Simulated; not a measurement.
# EuCoGe3: single-point calculation (part 1 of 2)

System: EuCoGe3 (I4mm, 5 atoms in the cell).
Method: DFT PBEsol, scalar-relativistic, plane waves, PAW, spin-polarised.

The structure derives from a Materials Project entry. Figures and captions count atoms from 1; the log counts them from 0 in places.

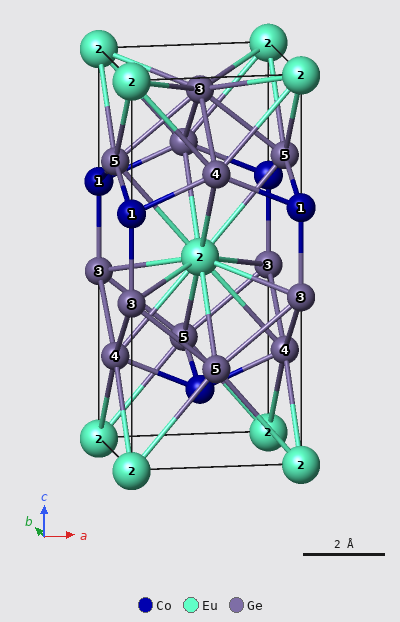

Figure 1. The input geometry (ball-and-stick view of the cell 2 times as large as that of the calculation, set on its symmetry axes, seen slightly off an axis; atoms are numbered from 1 in the order of the input). An atom can appear more than once, as a periodic image.

**Summary**

| quantity | value |
| --- | --- |
| outcome | converged |
| space group (tolerance 0.01 Å) | I4mm (107) |
| electrons treated | 76 |
| free energy | −26520.8413 eV |
| Fermi energy | 13.119 eV |
| gap on the k-point mesh | none (metallic) |
| net moment of the cell | 6.69 μB |
| integrated absolute moment | 6.94 μB |
| pressure | −3.78 GPa |
| largest force (length of the vector) | 0.092 eV/Å |
| hardware | 8 threads of Intel Xeon (Granite Rapids), 192 GiB of memory available, shared host |
| wall time | 5.8 s (CPU time 39 s) |
| peak memory | 0.75 GiB |

**Notes**

The electronic state found may not be the lowest one.

**Input file**
```yaml
crystal:
  lattice:
    - [-2.15144234, 2.15144234, 4.94564505]
    - [2.15144234, -2.15144234, 4.94564505]
    - [2.15144234, 2.15144234, -4.94564505]
  atoms:
    - { symbol: Co, position: [0.65732027, 0.65732027, 0.0], spin: 1.5 }
    - { symbol: Eu, position: [0.99712673, 0.99712673, 0.0], spin: 7.0 }
    - { symbol: Ge, position: [0.42741127, 0.42741127, 0.0] }
    - { symbol: Ge, position: [0.75062285, 0.25062285, 0.5] }
    - { symbol: Ge, position: [0.25062285, 0.75062285, 0.5] }
basis:
  ecutwfc: 420
kpoints:
  mp_grid: { grid: [6, 6, 6] }
hamiltonian:
  xc: pbesol
scf:
  occupations: { method: gaussian, width: 0.1 }
  lower_state_search: "off"
output:
  forces: true
  stress: true
  eigenvalues: true
  populations: true
  hubbard: { sites: [{ species: Eu, l: f }] }
magnetization:
  spin_polarized: true
```

Command:
```bash
dft run input.yaml --threads 8 --pin off --max-ram 14336MiB --backend cpu --events-out ev --progress --plain --runs-dir out
```

**Output**
```
Eu: projections on atomic orbitals take those of the free atom [Kr 4d10] 4f7 5s2 5p6 5d0 6s2, of charge +0.00 (hamiltonian.pseudopotentials.projection_atoms); the dataset's partial waves leave at most 1.0e-3 of an orbital's norm unspanned inside its sphere
Engine: dft, x86_64-unknown-linux-gnu
Pseudopotentials: kind: paw
Pseudopotential: Co, paw, valence charge 17, recommended cutoff 420 eV (normal), Co.paw
Pseudopotential: Eu, paw, valence charge 17, recommended cutoff 420 eV (normal), Eu.paw
Pseudopotential: Ge, paw, valence charge 14, recommended cutoff 420 eV (normal), Ge.paw
Functional definition: PBEsol
  exchange = pbesol_x
  correlation = pbesol_c
Crystal: 5 atoms, lattice volume = 91.568 Å³
Basis set: ecut = 420 eV, 1761 PW (Γ), exchange–correlation on 80×80×80 points (8 copies of the dense FFT grid, shifted against one another)
Bands: 51, of which v1, the nominal top of the filled ones, is band 38 counted from 1 (37 counted from 0)
Symmetry: 8 space group operations
Space group: I4mm (ITA 107), of the structure as read, at distance tolerance 4.5e-5 Å
Magnetic group: BNS 107.227 (UNI 887), of the structure as read, at distance tolerance 4.5e-5 Å
k-points: 30 of 216 (time reversal used)
Non-local potential: Co, projectors of the file, l = 0: 3, l = 1: 2, l = 2: 3, l = 3: 1
Non-local potential: Eu, projectors of the file, l = 0: 3, l = 1: 2, l = 2: 2, l = 3: 3
Non-local potential: Ge, projectors of the file, l = 0: 2, l = 1: 2, l = 2: 3, l = 3: 1
PAW form: soft (Blöchl's): semilocal exchange-correlation on the pseudo side does not see the compensation charge
PAW frozen core: Co, regenerated for the run's functional, and the local potential with it (the file was generated under x = pbe(κ = 0.804, μ = 0.2195149727645171), c = pbe(β = 0.06672455060314922))
PAW frozen core: Eu, regenerated for the run's functional, and the local potential with it (the file was generated under x = pbe(κ = 0.804, μ = 0.2195149727645171), c = pbe(β = 0.06672455060314922))
PAW frozen core: Ge, regenerated for the run's functional, and the local potential with it (the file was generated under x = pbe(κ = 0.804, μ = 0.2195149727645171), c = pbe(β = 0.06672455060314922))
PAW one-centre angular grid: Co, 590 points (default); XC on 64 Gauss nodes
PAW one-centre angular grid: Eu, 590 points (default); XC on 64 Gauss nodes
PAW one-centre angular grid: Ge, 590 points (default); XC on 64 Gauss nodes
Initial density: superposition of atomic densities (chi_scale 0.1, normalization cell)
Starting moments: Σ|m| = 8.5 μB on 2 of 5 sites
Initial wavefunctions: pseudopotential atomic-orbital guess
Functional: x = pbesol(κ = 0.804, μ = 0.12345679012345678), c = pbesol(β = 0.046)
SCF iter   1: F=—  HF=-26520.301796 eV  |F-HF|=—  |Δ(HF+E_count)|=         —  Δρ=2.00e-1 (↑1.96e-1 ↓2.00e-1)  dr2=2.08e1  dr2_m=2.88e1  M=7.291 μB ∫|m|=7.475 μB  β_m=0.30  ethr=3.10e-3  ⟨swp⟩=6.7  Hψ=10779  notcnv=0
preconditioner: auto → Kerker (q_TF=auto, 2.645 Å⁻¹)  [metal: Δε(μ)=0.030 eV  Ē_g=17.135 eV  σ=0.100 eV  W_gap=0.17  n_scr=32 (ndim 8)  ℏωp=31.5 eV  f_vac=0.000  D(μ)=2.20/eV (n_scr^D=14)]
spin=Collinear: Kerker preconditioning applied to the charge; magnetization (m = ρ↑ − ρ↓) channel mixes plain (no charge-response kernel on spin).
SCF iter   2: F=—  HF=-26520.570238 eV  |F-HF|=—  |Δ(HF+E_count)|=   2.68e-1  Δρ=1.63e-1 (↑1.63e-1 ↓1.22e-1)  dr2=9.13e0  dr2_m=1.35e1  M=7.477 μB ∫|m|=7.755 μB  β_m=0.30  ethr=3.10e-3  ⟨swp⟩=3.3  Hψ=6986  notcnv=0  defer=231
SCF iter   3: F=—  HF=-26520.737031 eV  |F-HF|=—  |Δ(HF+E_count)|=   1.67e-1  Δρ=9.73e-2 (↑5.51e-2 ↓9.73e-2)  dr2=6.06e0  dr2_m=4.45e0  M=6.654 μB ∫|m|=6.918 μB  β_m=0.30  ethr=3.10e-3  ⟨swp⟩=2.4  Hψ=6491  notcnv=0  defer=216
SCF iter   4: F=—  HF=-26520.808491 eV  |F-HF|=—  |Δ(HF+E_count)|=   7.15e-2  Δρ=9.28e-2 (↑9.28e-2 ↓6.23e-2)  dr2=1.79e0  dr2_m=4.92e0  M=7.215 μB ∫|m|=7.440 μB  β_m=0.30  ethr=3.10e-3  ⟨swp⟩=2.3  Hψ=4094  notcnv=0  defer=226
SCF iter   5: F=—  HF=-26520.880207 eV  |F-HF|=—  |Δ(HF+E_count)|=   7.17e-2  Δρ=4.87e-2 (↑4.87e-2 ↓4.72e-2)  dr2=3.65e0  dr2_m=1.05e0  M=6.928 μB ∫|m|=7.171 μB  β_m=0.30  ethr=2.35e-3  ⟨swp⟩=3.1  Hψ=5662  notcnv=0  defer=233
SCF iter   6: F=—  HF=-26520.728633 eV  |F-HF|=—  |Δ(HF+E_count)|=   1.52e-1  Δρ=4.21e-2 (↑4.21e-2 ↓3.22e-2)  dr2=1.13e-1  dr2_m=1.15e0  M=7.000 μB ∫|m|=7.242 μB  β_m=0.30  ethr=2.35e-3  ⟨swp⟩=2.2  Hψ=4291  notcnv=0  defer=230
SCF iter   7: F=—  HF=-26520.775199 eV  |F-HF|=—  |Δ(HF+E_count)|=   4.66e-2  Δρ=2.57e-2 (↑1.94e-2 ↓2.57e-2)  dr2=4.96e-2  dr2_m=4.25e-1  M=6.831 μB ∫|m|=7.057 μB  β_m=0.30  ethr=1.48e-4  ⟨swp⟩=2.2  Hψ=4714  notcnv=0  defer=230
SCF iter   8: F=—  HF=-26520.795490 eV  |F-HF|=—  |Δ(HF+E_count)|=   2.03e-2  Δρ=2.06e-2 (↑1.45e-2 ↓2.06e-2)  dr2=3.63e-2  dr2_m=2.58e-1  M=6.813 μB ∫|m|=7.028 μB  β_m=0.30  ethr=6.53e-5  ⟨swp⟩=1.6  Hψ=3063  notcnv=0  defer=230
SCF iter   9: F=—  HF=-26520.813368 eV  |F-HF|=—  |Δ(HF+E_count)|=   1.79e-2  Δρ=1.65e-2 (↑1.48e-2 ↓1.65e-2)  dr2=2.45e-2  dr2_m=2.00e-1  M=6.831 μB ∫|m|=7.038 μB  β_m=0.30  ethr=4.77e-5  ⟨swp⟩=1.8  Hψ=3129  notcnv=0  defer=230
SCF iter  10: F=—  HF=-26520.822902 eV  |F-HF|=—  |Δ(HF+E_count)|=   9.53e-3  Δρ=1.25e-2 (↑1.02e-2 ↓1.25e-2)  dr2=8.37e-3  dr2_m=1.07e-1  M=6.797 μB ∫|m|=6.992 μB  β_m=0.30  ethr=3.22e-5  ⟨swp⟩=1.6  Hψ=3472  notcnv=0  defer=230
SCF iter  11: F=—  HF=-26520.828388 eV  |F-HF|=—  |Δ(HF+E_count)|=   5.49e-3  Δρ=8.68e-3 (↑8.61e-3 ↓8.68e-3)  dr2=3.21e-3  dr2_m=6.19e-2  M=6.775 μB ∫|m|=6.959 μB  β_m=0.30  ethr=1.10e-5  ⟨swp⟩=2.1  Hψ=3416  notcnv=0  defer=230
Mixer restart at iter 11: flushing history
spin-set hold released at iteration 11 (site moments contracting): the magnetisation degrees of freedom join the quasi-Newton model from the next iteration; the mixer history was flushed
SCF iter  12: F=—  HF=-26520.832370 eV  |F-HF|=—  |Δ(HF+E_count)|=   3.98e-3  Δρ=9.39e-3 (↑9.39e-3 ↓7.02e-3)  dr2=7.68e-3  dr2_m=5.60e-2  M=6.792 μB ∫|m|=6.970 μB  β_m=0.65  ethr=4.22e-6  ⟨swp⟩=2.0  Hψ=4539  notcnv=0  defer=230
SCF iter  13: F=—  HF=-26520.842144 eV  |F-HF|=—  |Δ(HF+E_count)|=   9.77e-3  Δρ=8.01e-3 (↑8.01e-3 ↓7.49e-3)  dr2=1.17e-1  dr2_m=2.44e-2  M=6.674 μB ∫|m|=6.834 μB  β_m=0.61  ethr=4.22e-6  ⟨swp⟩=2.4  Hψ=5390  notcnv=0  defer=230
SCF iter  14: F=—  HF=-26520.859942 eV  |F-HF|=—  |Δ(HF+E_count)|=   1.78e-2  Δρ=1.29e-2 (↑1.29e-2 ↓8.29e-3)  dr2=3.09e-1  dr2_m=6.75e-3  M=6.703 μB ∫|m|=6.888 μB  β_m=0.42  ethr=4.22e-6  ⟨swp⟩=2.4  Hψ=5864  notcnv=0  defer=232
SCF iter  15: F=—  HF=-26520.841467 eV  |F-HF|=—  |Δ(HF+E_count)|=   1.85e-2  Δρ=4.89e-3 (↑4.89e-3 ↓3.94e-3)  dr2=2.52e-2  dr2_m=1.05e-2  M=6.681 μB ∫|m|=6.860 μB  β_m=0.71  ethr=4.22e-6  ⟨swp⟩=2.2  Hψ=6132  notcnv=0  defer=230
SCF iter  16: F=—  HF=-26520.841510 eV  |F-HF|=—  |Δ(HF+E_count)|=   4.29e-5  Δρ=1.90e-3 (↑1.90e-3 ↓1.29e-3)  dr2=5.46e-3  dr2_m=9.54e-4  M=6.681 μB ∫|m|=6.913 μB  β_m=0.86  ethr=4.22e-6  ⟨swp⟩=2.0  Hψ=3759  notcnv=0  defer=230
SCF iter  17: F=—  HF=-26520.841368 eV  |F-HF|=—  |Δ(HF+E_count)|=   1.42e-4  Δρ=6.88e-4 (↑6.88e-4 ↓3.53e-4)  dr2=7.29e-4  dr2_m=8.74e-5  M=6.683 μB ∫|m|=6.934 μB  β_m=0.71  ethr=4.22e-6  ⟨swp⟩=1.2  Hψ=2852  notcnv=0  defer=230
SCF iter  18: F=—  HF=-26520.841333 eV  |F-HF|=—  |Δ(HF+E_count)|=   3.50e-5  Δρ=9.64e-5 (↑9.64e-5 ↓3.27e-5)  dr2=1.06e-5  dr2_m=1.30e-6  M=6.687 μB ∫|m|=6.941 μB  β_m=0.80  ethr=9.59e-7  ⟨swp⟩=1.0  Hψ=2856  notcnv=0  defer=230
SCF iter  19: F=—  HF=-26520.841335 eV  |F-HF|=—  |Δ(HF+E_count)|=   2.47e-6  Δρ=4.18e-5 (↑4.18e-5 ↓3.44e-5)  dr2=4.17e-6  dr2_m=5.34e-8  M=6.687 μB ∫|m|=6.942 μB  β_m=0.82  ethr=1.39e-8  ⟨swp⟩=1.5  Hψ=3232  notcnv=0  defer=230
iter 20 met the thresholds in force, and the SCF goes on: an eigenvalue changes by 1.31 meV, over its tolerance of 0.50 meV (output.eigenvalues, Limitations)
SCF iter  20: F=-26520.841335 eV  HF=-26520.841335 eV  |F-HF|=6.05e-8  |Δ(HF+E_count)|=   2.04e-7  Δρ=8.17e-6 (↑8.17e-6 ↓2.00e-6)  dr2=6.42e-8  dr2_m=1.17e-8  M=6.687 μB ∫|m|=6.942 μB  β_m=0.83  ethr=1.32e-10  ⟨swp⟩=11.2  Hψ=14800  notcnv=0
iter 21 met the thresholds in force, and the SCF goes on: an eigenvalue changes by 1.22 meV, over its tolerance of 0.50 meV (output.eigenvalues, Limitations)
SCF iter  21: F=-26520.841335 eV  HF=-26520.841335 eV  |F-HF|=3.83e-8  |Δ(HF+E_count)|=   2.33e-9  Δρ=3.90e-6 (↑3.90e-6 ↓3.76e-6)  dr2=4.22e-8  dr2_m=7.14e-10  M=6.687 μB ∫|m|=6.942 μB  β_m=1.00  ethr=8.45e-11  ⟨swp⟩=2.5  Hψ=9155  notcnv=0
Mixer restart at iter 21: flushing history
SCF iter  22: F=-26520.841327 eV  HF=-26520.841335 eV  |F-HF|=8.27e-6  |Δ(HF+E_count)|=   4.84e-7  Δρ=5.53e-5 (↑5.53e-5 ↓5.01e-5)  dr2=8.93e-6  dr2_m=1.18e-8  M=6.687 μB ∫|m|=6.942 μB  β_m=1.00  ethr=5.55e-11  ⟨swp⟩=2.8  Hψ=5304  notcnv=0  κ⁻¹=1.0e0(r=1)
SCF iter  23: F=-26520.841334 eV  HF=-26520.841335 eV  |F-HF|=9.52e-7  |Δ(HF+E_count)|=   4.35e-7  Δρ=2.83e-5 (↑2.83e-5 ↓4.27e-6)  dr2=9.19e-7  dr2_m=1.55e-7  M=6.687 μB ∫|m|=6.942 μB  β_m=1.00  ethr=5.55e-11  ⟨swp⟩=2.7  Hψ=5215  notcnv=0  κ⁻¹=2.2e-2(r=2)
SCF iter  24: F=-26520.841335 eV  HF=-26520.841335 eV  |F-HF|=1.44e-9  |Δ(HF+E_count)|=   5.13e-8  Δρ=5.55e-7 (↑5.55e-7 ↓4.19e-7)  dr2=1.69e-9  dr2_m=5.88e-11  M=6.687 μB ∫|m|=6.942 μB  ethr=5.55e-11  ⟨swp⟩=2.1  Hψ=9789  notcnv=0
SCF 1 converged in 24 iterations: F = -26520.841335 eV  dr2 = 1.69e-9
  greatest PAW one-centre occupation: 1.001 electrons in one spin orbital (limit 2), on the Co atom at site 0 (counted from 0), in its partial waves of l = 1
```
